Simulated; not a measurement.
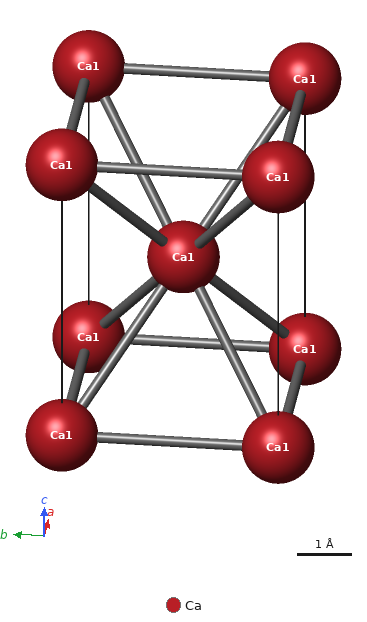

*The structure (ball-and-stick view of the cell 2 times as large as that of the calculation, set on its symmetry axes, seen at an oblique angle; atoms are numbered from 1 in the order of the input). An atom can appear more than once, as a periodic image.*

Near neighbours in the periodic cell (some may lie outside the picture): Ca has 12 Ca at 4.04 to 4.07 Å.

Single-point calculation of Ca

- system: Ca (I4/mmm, 1 atom in the cell)
- method: DFT PBEsol, scalar-relativistic, plane waves, PAW, no spin polarisation

The structure derives from an entry of the Crystallography Open Database. It belongs to a series of runs on one base structure; here: strain +0.030 along x and y, +0.015 along z, atoms carried along. Figures and captions count atoms from 1; the log counts them from 0 in places.

Input
```yaml
crystal:
  lattice:
    - [0.0, 2.878026, 2.836113]
    - [2.878026, 0.0, 2.836113]
    - [2.878026, 2.878026, 0.0]
  atoms:
    - { symbol: Ca, position: [0.0, 0.0, 0.0] }
basis:
  ecutwfc: 420
kpoints:
  mp_grid: { grid: [14, 14, 14] }
hamiltonian:
  xc: pbesol
scf:
  occupations: { method: gaussian, width: 0.15 }
output:
  forces: true
  stress: true
  eigenvalues: true
  write_density: true
  write_potential: true
  elf: true
  volumetric_format: npy
```

Launch command:
```bash
dft run input.yaml --threads 1 --pin off --max-ram 2560MiB --backend cpu --events-out ev --progress --plain --runs-dir out
```

What the program printed
```
Engine: dft, aarch64-unknown-linux-gnu
Pseudopotentials: kind: paw
Pseudopotential: Ca, paw, valence charge 10, recommended cutoff 420 eV (normal), Ca.paw
Functional definition: PBEsol
  exchange = pbesol_x
  correlation = pbesol_c
Crystal: 1 atoms, lattice volume = 46.983 Å³
Basis set: ecut = 420 eV, 925 PW (Γ), exchange–correlation on 60×60×60 points (8 copies of the dense FFT grid, shifted against one another)
Bands: 9, of which v1, the nominal top of the filled ones, is band 5 counted from 1 (4 counted from 0)
Symmetry: 16 space group operations
Space group: I4/mmm (ITA 139), of the structure as read, at distance tolerance 3.6e-5 Å
k-points: 244 of 2744
Non-local potential: Ca, projectors of the file, l = 0: 3, l = 1: 2, l = 2: 2
PAW form: soft (Blöchl's): semilocal exchange-correlation on the pseudo side does not see the compensation charge
PAW frozen core: Ca, regenerated for the run's functional, and the local potential with it (the file was generated under x = pbe(κ = 0.804, μ = 0.2195149727645171), c = pbe(β = 0.06672455060314922))
PAW one-centre angular grid: Ca, 110 points (default); XC on 64 Gauss nodes
Initial density: superposition of atomic densities (neutral atoms: chi_scale 0, normalization atom), corrected by the library's trained network
Initial wavefunctions: pseudopotential atomic-orbital guess
Functional: x = pbesol(κ = 0.804, μ = 0.12345679012345678), c = pbesol(β = 0.046)
SCF iter   1: F=—  HF=-1793.694761 eV  |F-HF|=—  |Δ(HF+E_count)|=         —  Δρ=2.03e-3  dr2=2.08e-3  ethr=1.77e-3  ⟨swp⟩=5.4  Hψ=17330  notcnv=0
preconditioner: auto → none  [metal: Δε(μ)=0.005 eV  Ē_g=3.374 eV  σ=0.150 eV  W_gap=0.02  n_scr=8 (ndim 8)  ℏωp=7.7 eV  f_vac=0.000  D(μ)=1.30/eV (n_scr^D=14)  sad-step TF]
SCF iter   2: F=—  HF=-1793.694328 eV  |F-HF|=—  |Δ(HF+E_count)|=   4.33e-4  Δρ=9.40e-4  dr2=4.98e-4  ethr=2.08e-5  ⟨swp⟩=2.1  Hψ=5009  notcnv=0
SCF iter   3: F=—  HF=-1793.694156 eV  |F-HF|=—  |Δ(HF+E_count)|=   1.72e-4  Δρ=1.45e-4  dr2=1.20e-5  ethr=4.98e-6  ⟨swp⟩=2.7  Hψ=3424  notcnv=0
SCF iter   4: F=—  HF=-1793.694152 eV  |F-HF|=—  |Δ(HF+E_count)|=   3.43e-6  Δρ=2.69e-5  dr2=7.20e-7  ethr=1.20e-7  ⟨swp⟩=2.2  Hψ=2672  notcnv=0
iter 5 did not close the SCF: its close was put off for the readings that it lacked (scf_convergence_deferred on its scf_iter line)
SCF iter   5: F=-1793.694152 eV  HF=-1793.694152 eV  |F-HF|=3.58e-8  |Δ(HF+E_count)|=   3.16e-7  Δρ=7.15e-6  dr2=5.57e-8  ethr=7.20e-9  ⟨swp⟩=2.5  Hψ=3390  notcnv=0
SCF iter   6: F=-1793.694152 eV  HF=-1793.694152 eV  |F-HF|=5.23e-12  |Δ(HF+E_count)|=   2.27e-8  Δρ=5.11e-7  dr2=3.35e-11  ethr=5.57e-10  ⟨swp⟩=5.2  Hψ=11600  notcnv=0
SCF 1 converged in 6 iterations: F = -1793.694152 eV  dr2 = 3.35e-11
  greatest PAW one-centre occupation: 0.996 electrons in one spin orbital (limit 2), on the Ca atom at site 0 (counted from 0), in its partial waves of l = 0
```

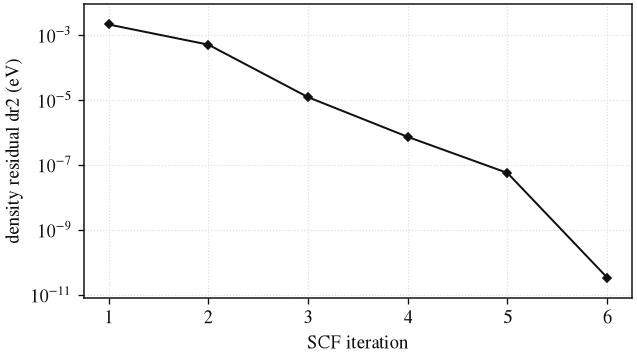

*Convergence of the self-consistent field: density residual dr2 against the SCF iteration.*

The residual falls at every step.

```
SCF converged after 6 iterations
Free energy (F): -1793.694152 eV
Harris-Foulkes:  -1793.694152 eV  (|F-HF|=5.23e-12)
Internal energy: -1793.679361 eV  (E = F + TS)
E sigma→0 (E₀):  -1793.686757 eV
Entropy (-TS):   -0.014790 eV (-14.790 meV/atom)
Fermi energy:    4.166406 eV
--- Per-component energies (eV) ---
  E_band       = -184.030923
  E_kinetic    = 274.108374
  E_local      = -881.105922  (includes V_loc(G=0)·N_el)
  E_nonlocal   = 64.519909
  E_hartree    = 295.305435
  E_xc         = -133.683650
  E_vxc        = -167.440259  (∫ρ·V_xc dr)
  E_paw        = -836.646056  (= ΣΔE_a)
  E_vpaw       = -64.723967  (= ΣTr[D̂ρ^β])
  E_aug_tail   = -0.000006  (compensation charges beyond the density's cutoff)
  E_ewald      = -576.296240
  E_core_change = 0.118794  (= ΣΔE_core)
  E_smearing   = -0.014790  (= −TS)
  E_closure    = -0.000000  (closes the sum)
  Σ components = -1793.694152   (vs F -1793.694152, Δ=0.00e0)
--- Forces (eV/Å), atoms counted from 1 ---
  atom   1  Ca     0.00000000     0.00000000     0.00000000
  max |Σ_I F_I| component: 4.93e-32 eV/Å
--- Stress (GPa, compression-positive) ---
       -2.104854       0.000000       0.000000
        0.000000      -2.104854       0.000000
        0.000000       0.000000      -2.008060
  P = ⅓ Tr σ = -2.0726 GPa (-20.726 kbar)
--- Band table (eV; the first three rows and the last of 244) ---
  k-point 0: bands = ["-37.9419", "-18.9445", "-18.9445", "-18.9438", "0.3299", "6.3285", "6.3285", "6.3879", "7.2549"]
  k-point 1: bands = ["-37.9415", "-18.9489", "-18.9452", "-18.9446", "0.4098", "6.2598", "6.3579", "6.4031", "7.2313"]
  k-point 2: bands = ["-37.9404", "-18.9620", "-18.9472", "-18.9463", "0.6463", "6.0347", "6.4236", "6.4692", "7.1918"]
  k-point 243: bands = ["-37.9306", "-19.0326", "-18.9808", "-18.9808", "3.8369", "4.7655", "5.0430", "7.8872", "8.0561"]
```

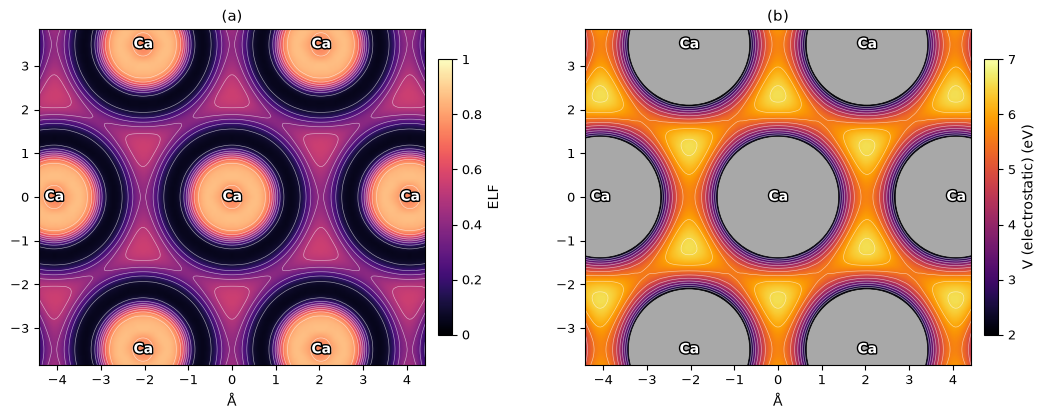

*(a) ELF; (b) electrostatic potential (local pseudopotential plus Hartree) felt by an electron on the (011̄) plane of the conventional cell. Grey discs, where drawn, cover atomic cores.*

Atoms in the plane: Ca. Ca–Ca (4.04 Å): the ELF is about 0.40 at the midpoint, as expected for metallic bonding. The ELF has a maximum of about 0.55 in the space between the atoms. The strong features right at Ca lie inside the PAW spheres (semicore, d or f shells) and say nothing about bonding. Outside the cores the potential energy rises away from the atoms and is highest about 2.3 Å from the nearest atoms; outside the discs it spans about 5 eV, and its zero is arbitrary. In a PAW calculation such maps are meaningful between the atoms, not at the nuclei.

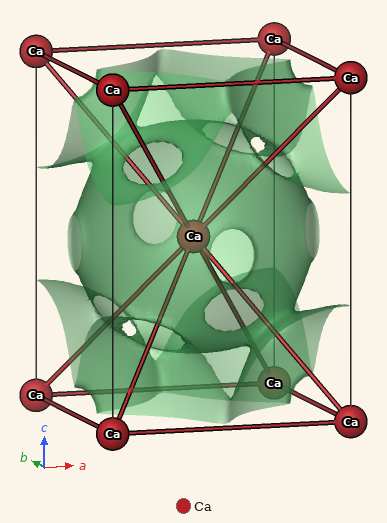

*Isosurface of the electron localisation function at 0.45 (green), seen slightly off an axis. Core shells and regions of very low density are left out. Sticks mark near contacts. The outline is the cell set on symmetry axes.*

Values along the shortest contacts: Ca–Ca (4.04 Å): the ELF is about 0.40 at the midpoint (nearly free electrons, as in a simple metal).

Summary

| quantity | value |
| --- | --- |
| outcome | converged |
| space group (tolerance 0.01 Å) | I4/mmm (139) |
| electrons treated | 10 |
| free energy | −1793.6942 eV |
| Fermi energy | 4.166 eV |
| gap on the k-point mesh | none (metallic) |
| pressure | −2.07 GPa |
| largest force (length of the vector) | under 0.001 eV/Å |
| hardware | 1 thread of Arm Neoverse V1, 24 GiB of memory available, shared host |
| wall time | 8 s |
| peak memory | 0.37 GiB |
